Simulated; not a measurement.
**V_S in Rb2Ni3S4 (Fmmm): charge-transition levels and formation energies**

Aim: at which Fermi levels does V_S in Rb2Ni3S4 (Fmmm) change its charge? The model is a cell of 36 host atoms with 1 S taken out.

Program: an electronic-structure code. Level of theory: place-levels on PBEsol runs: charge-transition levels and formation energies with image-charge correction and potential alignment at the atomic sites. Results are calculated unless marked as measured.

### 1. The starting structure

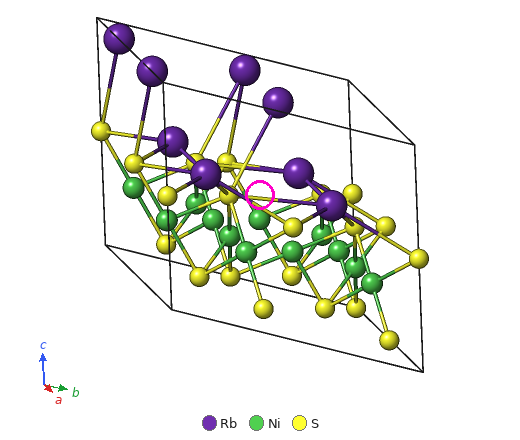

Start, viewed slightly off an axis; rubidium purple, nickel green, sulfur yellow. A ring marks the centre wherever it is empty. Some periodic images of atoms are drawn too.

The cell holds 35 atoms: 8 Rb, 12 Ni and 15 S. Cell: a = 11.438 Å, b = 11.438 Å, c = 7.399 Å, α = 101.5°, β = 101.5°, γ = 118.9°. It derives from Rb2Ni3S4 (space group Fmmm). Nearest the centre at fractional (0.468, 0.636, 0.209): Ni29 at 2.18 Å, Ni13 at 2.19 Å, Ni31 at 2.19 Å, S17 at 2.84 Å, S23 at 3.30 Å, S6 at 3.33 Å, S32 at 3.33 Å, Rb11 at 3.36 Å.

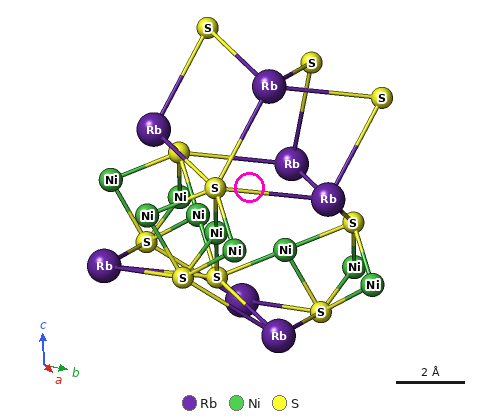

The atoms within 5 Å of the centre. A ring marks the centre wherever it is empty.

Known beforehand: the electronic dielectric constant, (8.51, 8.48, 4.74), and the static one, (11.03, 10.99, 8.53), computed on the host (DFPT, PBEsol).

The cell's shortest repeat is 7.4 Å.

### 2. What was run first

A transition level is the Fermi level at which two charge states cost the same, so each charge needs its own total energy, at its own relaxed structure.

The atoms start from small random displacements. Forces are taken at one point at (¼, ¼, ¼). The cell holds 1 electron more than the neutral one, with a uniform background that keeps it neutral on the whole. The electron count is odd, so at least one spin is unpaired; this run locks the moment at 1 μB.

One state's input; the others differ in charge, spin, start and seed, and in occupations where the table says so.

Contents of qm1_M1.relax/input.yaml:

```yaml
crystal:
  lattice:
    - [5.80957723, 9.85277323, 0.0]
    - [5.80957723, -9.85277323, 0.0]
    - [-2.90478861, 0.0, -6.80468821]
  atoms:
    - { symbol: Rb, position: [0.17047469, 0.17047469, 0.68189876] }
    - { symbol: Rb, position: [0.32952531, 0.32952531, 0.31810124] }
    - { symbol: Ni, position: [0.0, 0.0, 0.0] }
    - { symbol: Ni, position: [0.25, 0.0, 0.0] }
    - { symbol: Ni, position: [0.0, 0.25, 0.0] }
    - { symbol: S, position: [0.13603327, 0.46833274, 0.20873202] }
    - { symbol: S, position: [0.03166726, 0.36396673, 0.79126798] }
    - { symbol: S, position: [0.46833274, 0.13603327, 0.20873202] }
    - { symbol: S, position: [0.36396673, 0.03166726, 0.79126798] }
    - { symbol: Rb, position: [0.17047469, 0.67047469, 0.68189876] }
    - { symbol: Rb, position: [0.32952531, 0.82952531, 0.31810124] }
    - { symbol: Ni, position: [0.0, 0.5, 0.0] }
    - { symbol: Ni, position: [0.25, 0.5, 0.0] }
    - { symbol: Ni, position: [0.0, 0.75, 0.0] }
    - { symbol: S, position: [0.13603327, 0.96833274, 0.20873202] }
    - { symbol: S, position: [0.03166726, 0.86396673, 0.79126798] }
    - { symbol: S, position: [0.36396673, 0.53166726, 0.79126798] }
    - { symbol: Rb, position: [0.67047469, 0.17047469, 0.68189876] }
    - { symbol: Rb, position: [0.82952531, 0.32952531, 0.31810124] }
    - { symbol: Ni, position: [0.5, 0.0, 0.0] }
    - { symbol: Ni, position: [0.75, 0.0, 0.0] }
    - { symbol: Ni, position: [0.5, 0.25, 0.0] }
    - { symbol: S, position: [0.63603327, 0.46833274, 0.20873202] }
    - { symbol: S, position: [0.53166726, 0.36396673, 0.79126798] }
    - { symbol: S, position: [0.96833274, 0.13603327, 0.20873202] }
    - { symbol: S, position: [0.86396673, 0.03166726, 0.79126798] }
    - { symbol: Rb, position: [0.67047469, 0.67047469, 0.68189876] }
    - { symbol: Rb, position: [0.82952531, 0.82952531, 0.31810124] }
    - { symbol: Ni, position: [0.5, 0.5, 0.0] }
    - { symbol: Ni, position: [0.75, 0.5, 0.0] }
    - { symbol: Ni, position: [0.5, 0.75, 0.0] }
    - { symbol: S, position: [0.63603327, 0.96833274, 0.20873202] }
    - { symbol: S, position: [0.53166726, 0.86396673, 0.79126798] }
    - { symbol: S, position: [0.96833274, 0.63603327, 0.20873202] }
    - { symbol: S, position: [0.86396673, 0.53166726, 0.79126798] }
  host:
    repeats: [2, 2, 1]
    atoms:
      - { symbol: Rb, position: [0.34094938, 0.34094938, 0.68189876] }
      - { symbol: Rb, position: [0.65905062, 0.65905062, 0.31810124] }
      # ... 7 more atoms of the perfect host
total_charge: -1
basis:
  ecutwfc: 420
  xc_grid: 2
hamiltonian:
  xc: pbesol
kpoints:
  mp_grid: { grid: [1, 1, 1], shift: [0.25, 0.25, 0.25] }
magnetization:
  spin_polarized: true
  initial_magnetization: 1
  spin_locking: { lock_magnetization: hard }
scf:
  occupations: { method: fixed }
  max_iter: 60
output:
  forces: true
  charged_corrections:
    epsilon: [8.51, 8.48, 4.74]
    static_epsilon: [11.03, 10.99, 8.53]
    defect_position: [0.468214, 0.635822, 0.208071]
relax:
  f_tol: 0.01
  max_steps: 80
  random_displacement: { seed: 4620 }
checkpoint:
  write: "../qm1_M1.relax.run"
  compress: false
  write_wavefunctions: true
  write_every: 100000
```

Command:

```console
$ dft run input.yaml --threads 4 --pin off --max-ram 6594MiB --backend cpu --events-out ev --progress --plain --runs-dir out
```

Defect states can disperse in a cell of this size, so the energy is taken again at a 2×2×2 shifted mesh, on the relaxed structure.

The run of this state that the levels use, under PBEsol:

Contents of qm1_M1.point/input.yaml:

```yaml
crystal:
  checkpoint: "../qm1_M1.relax.run"
  host: checkpoint
total_charge: -1
basis:
  ecutwfc: 420
  xc_grid: 2
hamiltonian:
  xc: pbesol
kpoints:
  mp_grid: { grid: [2, 2, 2], shift: [0.5, 0.5, 0.5] }
magnetization:
  spin_polarized: true
  initial_magnetization: 1
  spin_locking: { lock_magnetization: hard }
scf:
  occupations: { method: fermi_dirac, width: 0.01 }
  max_iter: 60
output:
  forces: true
  eigenvalues: true
  charged_corrections:
    epsilon: [8.51, 8.48, 4.74]
    static_epsilon: [11.03, 10.99, 8.53]
    defect_position: [0.468214, 0.635822, 0.208071]
  eigenstates: { localisation: true }
  populations: true
  efg: {}
checkpoint:
  read: "../qm1_M1.relax.run"
  write: "../qm1_M1.point.run"
  compress: false
  write_wavefunctions: false
  write_every: 100000
```

Relaxations under PBEsol at one point at (¼, ¼, ¼); times on 4 threads of Arm Neoverse V2, shared host:

| charge | moment (μB) | occupations | outcome | steps | largest displacement against the far atoms (Å) | time |
| --- | --- | --- | --- | --- | --- | --- |
| −1 | 1 | fixed | converged | 7 | 0.23 | 3.6 min |
| 0 | 0 | fixed | converged | 6 | 0.20 | 67 s |
| +1 | 1 | fixed | converged | 6 | 0.19 | 3.7 min |
| +2 | 0 | fixed | converged | 7 | 0.18 | 96 s |

Single points under PBEsol at a 2×2×2 shifted mesh; times on 4 threads of Arm Neoverse V2, shared host:

| charge | moment (μB) | occupations | outcome | time |
| --- | --- | --- | --- | --- |
| −1 | 1 | fermi-dirac | converged | 2.8 min |
| 0 | 0 | fermi-dirac | converged | 63 s |
| +1 | 1 | fermi-dirac | converged | 3.3 min |
| +2 | 0 | fermi-dirac | converged | 51 s |

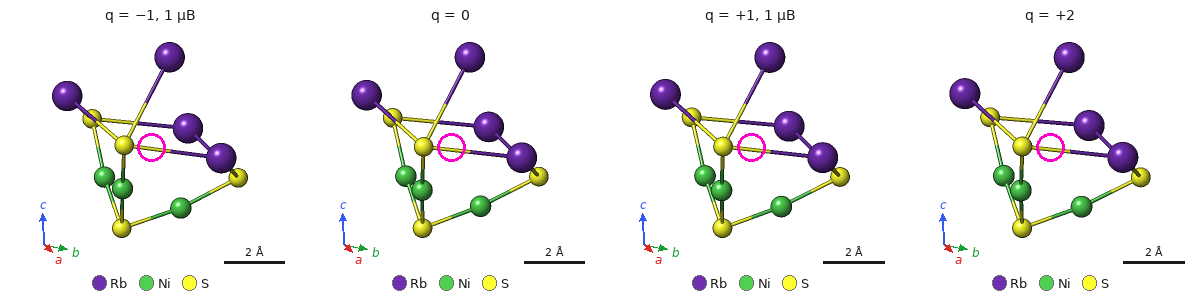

The structures near the centre after relaxation with PBEsol, by charge. A ring marks the centre wherever it is empty.

Distances (Å) from the ideal centre to the nearest atoms after relaxation with PBEsol:

| charge | moment (μB) | 1. | 2. | 3. | 4. | 5. | 6. |
| --- | --- | --- | --- | --- | --- | --- | --- |
| −1 | 1 | Ni 2.16 | Ni 2.31 | Ni 2.31 | S 2.89 | S 3.13 | S 3.15 |
| 0 | 0 | Ni 2.20 | Ni 2.25 | Ni 2.26 | S 2.90 | S 3.12 | S 3.14 |
| +1 | 1 | Ni 2.21 | Ni 2.25 | Ni 2.26 | S 2.86 | S 3.13 | S 3.17 |
| +2 | 0 | Ni 2.21 | Ni 2.25 | Ni 2.25 | S 2.83 | S 3.14 | S 3.19 |

### 3. Levels against the band edges, PBEsol

A charged cell interacts with its images and the background, and its potential has another zero than the host's. place-levels removes the first by a point-charge model, screened by the static dielectric constant since the ions have relaxed around the charge, and the second by comparing potentials at atoms far from the defect.

The host is a run of the defect-free crystal in the same cutoffs, grids and k-points, so that basis and sampling errors cancel in part in the differences. The host is run in a cell of 9 atoms on a matching mesh. Its band edges are searched through the zone by a band path, so the gap is smaller than, or equal to, that on the mesh. Chemical potentials are energies per atom of S (S12 rings, Pnnm, not the stable S8 form), run with the same functional and cutoff.

Contents of levels.point.yaml:

```yaml
host:
  run: host.point.run
states: [qm1_M1.point.run, q0.point.run, qp1_M1.point.run, qp2.point.run]
geometry_from:
  qm1_M1.point.run: qm1_M1.relax.run
  q0.point.run: q0.relax.run
  qp1_M1.point.run: qp1_M1.relax.run
  qp2.point.run: qp2.relax.run
  host.point.run: host.relax.run
chemical_potentials:
  S:
    energy: -884.879081
    dataset: "<sha256 of the dataset>"
```

Command:

```console
$ dft place-levels levels.point.yaml -- --threads 4 --pin off --max-ram 6594MiB
```

Log:

```text
[... repeated set-up lines and file paths are left out, and long positions are rounded to six places ...]
(+2/+1) 0.000 eV above the valence edge (-0.318 eV without the band-filling correction), 0.715 eV under the conduction edge
(+1/0) 0.000 eV above the valence edge (-0.076 eV without the band-filling correction), 0.715 eV under the conduction edge
(0/-1) 0.744 eV above the valence edge (+0.862 eV without the band-filling correction), in the conduction band
formation energy of charge +2: +2.225 eV with the Fermi level at the valence edge
formation energy of charge +1: +2.225 eV with the Fermi level at the valence edge
formation energy of charge 0: +2.225 eV with the Fermi level at the valence edge
formation energy of charge -1: +2.969 eV with the Fermi level at the valence edge
  edges by pbesol, gap 0.715 eV; the host is sampled to repeats of 23.24 Å
  the defect's cells are sampled to repeats of 23.24 Å, like sampling
  charge +2: -108709.1102 eV with its correction of -0.319 eV, at epsilon [11.03, 10.99, 8.53], aligned at sites: -0.5955 eV, mean over 24 atomic sites at or beyond 3.70 Å from the host's site at [0.4683, 0.6360, 0.2087] by the defect at [0.4682, 0.6358, [...]
  states[3] (qp2.point.run): levels filled in part (TS 0.001 eV): its energy is of no whole electron's
  charge +1: -108701.8848 eV with its correction of -0.212 eV, at epsilon [11.03, 10.99, 8.53], aligned at sites: -0.4298 eV, mean over 24 atomic sites at or beyond 3.70 Å from the host's site at [0.4683, 0.6360, 0.2087] by the defect at [0.4682, 0.6358, [...]
  charge 0: +0.000 eV for its dipole among its images, +0.000 omitted
  charge -1: -108686.0122 eV with its correction of +0.377 eV, at epsilon [11.03, 10.99, 8.53], aligned at sites: -0.1590 eV, mean over 24 atomic sites at or beyond 3.70 Å from the host's site at [0.4683, 0.6360, 0.2087] by the defect at [0.4682, 0.6358, [...]
  states[0] (qm1_M1.point.run): levels filled in part (TS 0.002 eV): its energy is of no whole electron's
  of states[3] (qp2.point.run): how wide its charge is, is not read beside other atoms or cores, and a band state would take no correction. [...]
  of states[2] (qp1_M1.point.run): how wide its charge is, is not read beside other atoms or cores, and a band state would take no correction. [...]
  of states[1] (q0.point.run): its displacements don't fall off away from the defect: farther atoms stand 0.046 Å off the host's places. [...]
  of states[0] (qm1_M1.point.run): how wide its charge is, is not read beside other atoms or cores, and a band state would take no correction. [...]
```

The job ended after 0.2 s (4 threads of Arm Neoverse V2, shared host).

Under PBEsol the gap is 0.71 eV, (+2/+1) 0.00 (with band filling), (+1/0) 0.00 (with band filling), (0/−1) 0.74 (outside the gap) (with band filling) eV.

Levels between the charges placed, in eV above the valence top:

|  | gap (eV) | (+2/+1) | (+1/0) | (0/−1) |
| --- | --- | --- | --- | --- |
| PBEsol | 0.71 | 0.00 | 0.00 | 0.74 |

Corrections by state:

```
charge  moment (μB)  image terms and alignment (eV)  band filling (eV)                                 ε used  over the lowest of its charge, as the program ranks them, band filling apart (eV)
    +2          0.0                          -0.319             -0.393  principal values (8.53, 10.99, 11.03)                                                                              0.000
    +1          1.0                          -0.212             -0.076  principal values (8.53, 10.99, 11.03)                                                                              0.000
     0          0.0                           0.000                  -                                      -                                                                              0.000
    −1          1.0                           0.377             -0.118  principal values (8.53, 10.99, 11.03)                                                                              0.000
```

From the program's caveats on the states, each cut to its opening words:

- charge +2, +1 (1 μB), −1 (1 μB): how wide its charge is, is not read beside other atoms or cores, and a band state would take no correction
- charge +2: a band-filling correction moves a carrier to the host's band edge, which changes its energy by -0.393 eV
- charge +2: the host's ions (past the first shell or, of a walk that freed a part, those that it held) aren't shown at rest: they stand up to 0.170 Å off their sites, 2.13 [...]
- charge +2: its displacements don't fall off away from the defect: farther atoms stand 0.047 Å off the host's places
- charge +1 (1 μB): a band-filling correction moves a carrier to the host's band edge, which changes its energy by -0.076 eV
- charge +1 (1 μB): its displacements don't fall off away from the defect: farther atoms stand 0.041 Å off the host's places
- charge 0: its displacements don't fall off away from the defect: farther atoms stand 0.046 Å off the host's places
- charge −1 (1 μB): a band-filling correction moves a carrier to the host's band edge, which changes its energy by -0.118 eV
- charge −1 (1 μB): its displacements don't fall off away from the defect: farther atoms stand 0.049 Å off the host's places

Formation energies (eV), elemental references (Δμ(S) = 0.00 eV):

| charge | Fermi level at the valence top | at the conduction bottom |
| --- | --- | --- |
| +2 | 2.22 | 3.65 |
| +1 | 2.22 | 2.94 |
| 0 | 2.22 | 2.22 |
| −1 | 2.97 | 2.25 |

### 4. Effect of the sampling

The relaxations' own energies give the levels at their sampling, for comparison.

Contents of levels.relax_mesh.yaml:

```yaml
host:
  run: host.relax.run
states: [qm1_M1.relax.run, q0.relax.run, qp1_M1.relax.run, qp2.relax.run]
chemical_potentials:
  S:
    energy: -884.879081
    dataset: "<sha256 of the dataset>"
```

Command:

```console
$ dft place-levels levels.relax_mesh.yaml -- --threads 4 --pin off --max-ram 6594MiB
```

Log:

```text
[...]
formation energy of charge +2: +2.223 eV with the Fermi level at the valence edge
formation energy of charge +1: +2.223 eV with the Fermi level at the valence edge
formation energy of charge 0: +2.223 eV with the Fermi level at the valence edge
formation energy of charge -1: +2.962 eV with the Fermi level at the valence edge
  edges by pbesol, gap 0.717 eV; the host is sampled to repeats of 14.80 Å
[... the lines on each state left out ...]
```

Elapsed: 0.1 s, on 4 threads.

Levels between neighbouring charges, in eV above the valence top:

|  | gap (eV) | (+2/+1) | (+1/0) | (0/−1) |
| --- | --- | --- | --- | --- |
| one point at (¼, ¼, ¼) | 0.72 | 0.00 | 0.00 | 0.74 |
| a 2×2×2 shifted mesh | 0.71 | 0.00 | 0.00 | 0.74 |

Going from one point at (¼, ¼, ¼) to a 2×2×2 shifted mesh moves formation energies against the elements by up to 0.01 eV; band-filling terms, which differ between samplings, are in these energies.

### 5. Levels against the band edges, r2SCAN

r2SCAN on the same structure is run to see how far the result rests on the functional, though not on the errors that semilocal functionals share; the sampling changes too, to one point at (¼, ¼, ¼), so differences hold both changes.

Contents of qm1_M1.r2scan/input.yaml:

```yaml
crystal:
  checkpoint: "../qm1_M1.relax.run"
  host: checkpoint
total_charge: -1
basis:
  ecutwfc: 500
  xc_grid: 2
hamiltonian:
  xc: r2scan
kpoints:
  mp_grid: { grid: [1, 1, 1], shift: [0.25, 0.25, 0.25] }
magnetization:
  spin_polarized: true
  initial_magnetization: 1
  spin_locking: { lock_magnetization: hard }
scf:
  occupations: { method: fermi_dirac, width: 0.01 }
  max_iter: 60
output:
  forces: true
  eigenvalues: true
  charged_corrections:
    epsilon: [8.51, 8.48, 4.74]
    static_epsilon: [11.03, 10.99, 8.53]
    defect_position: [0.468214, 0.635822, 0.208071]
checkpoint:
  write: "../qm1_M1.r2scan.run"
  compress: false
  write_wavefunctions: false
  write_every: 100000
```

Wall time 2.1 min (4 threads); peak memory 2.9 GiB.

Contents of levels.r2scan.yaml:

```yaml
host:
  run: host.r2scan.run
states: [qm1_M1.r2scan.run, q0.r2scan.run, qp1_M1.r2scan.run, qp2.r2scan.run]
geometry_from:
  qm1_M1.r2scan.run: qm1_M1.relax.run
  q0.r2scan.run: q0.relax.run
  qp1_M1.r2scan.run: qp1_M1.relax.run
  qp2.r2scan.run: qp2.relax.run
  host.r2scan.run: host.relax.run
```

Command:

```console
$ dft place-levels levels.r2scan.yaml -- --threads 4 --pin off --max-ram 6594MiB
```

Log:

```text
[...]
(+1/0) 0.032 eV beneath the valence edge (-0.036 eV without the band-filling correction), in the valence band; not on the lower envelope
(0/-1) 1.002 eV above the valence edge, 0.046 eV under the conduction edge
[...]
edges by r2scan, gap 1.047 eV; the host is sampled to repeats of 14.80 Å
[... the lines on each state left out ...]
```

It took 0.19 s on 4 threads.

Under r2SCAN the gap is 1.05 eV, (+2/+1) 0.00 (with band filling), (+1/0) -0.03 (outside the gap) (with band filling), (0/−1) 1.00 eV.

### 6. The ladder

Levels between neighbouring charges, in eV above each run's own valence top:

```csv
,gap (eV),(+2/+1),(+1/0),(0/−1),CPU time a state at this stage (restarts are quicker than cold starts)
"PBEsol, 2×2×2 shifted mesh",0.71,0.00,0.00,0.74,7.7 min
"r2SCAN on PBEsol structures, (¼, ¼, ¼)",1.05,0.00,-0.03,1.00,4.6 min
```

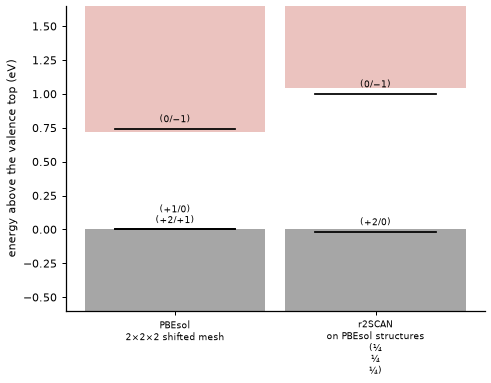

Levels between stable charges at each rung, each against its own band edges (shaded).

### 7. Outcome

```json
{
  "gap of the host": "0.71 eV (PBEsol)",
  "level (plus 2/plus 1)": "0.00 eV above the valence top (-0.32 eV above the valence top without the band-filling term)",
  "level (plus 1/0)": "0.00 eV above the valence top (-0.08 eV above the valence top without the band-filling term)",
  "level (0/minus 1)": "0.74 eV above the valence top, past the conduction bottom (0.86 eV above the valence top without the band-filling term)",
  "lowest of the charges placed, just above the valence top (0.02 eV)": "0",
  "lowest of the charges placed, just below the conduction bottom (0.02 eV)": "0",
  "lowest formation energy at mid-gap of the charges run, elemental references": "2.22 eV"
}
```

In words: Of the charges placed (−1, 0, +1 and +2), 0 is the lowest from 0.02 eV above the valence top to 0.02 eV below the conduction bottom, a gap of 0.71 eV. States placed: +2 at 0 μB; +1 at 1 μB; 0 at 0 μB; −1 at 1 μB. Other spin states or structures, where not listed, weren't placed. The program finds carriers beyond a band edge of the host and adds a band-filling term at charge −1 (-0.12 eV), +1 (-0.08 eV) and +2 (-0.39 eV); steps to such a charge show no bound level, and a defect level inside a band would be read the same way. Going from one point at (¼, ¼, ¼) to a 2×2×2 shifted mesh moves formation energies against the elements by up to 0.01 eV; band-filling terms, which differ between samplings, are in these energies. Limits: the images are only 7.4 Å apart; PBEsol makes the gap too small and tends to spread out bound carriers.

[Logs are printed without paths, hosts, clocks, repeated set-up lines and the standing remarks that a program may print on its own settings, such as how far it seeks lower states.]

[Hosts, paths, dates, database ids (printed as entryN), source tags and the programs' standing remarks are cut or masked in the printed files.]

[Where a table of states has a column of steps, it counts the stored structures, which are thinned; the runs took as many ionic steps or more.]

[A defect's name tells the site on which it was built; relaxed atoms can leave that site.]

[For some hosts the program warned that the k-mesh of the response run may be too coarse for force constants and the static dielectric constant; such warnings are not shown here.]
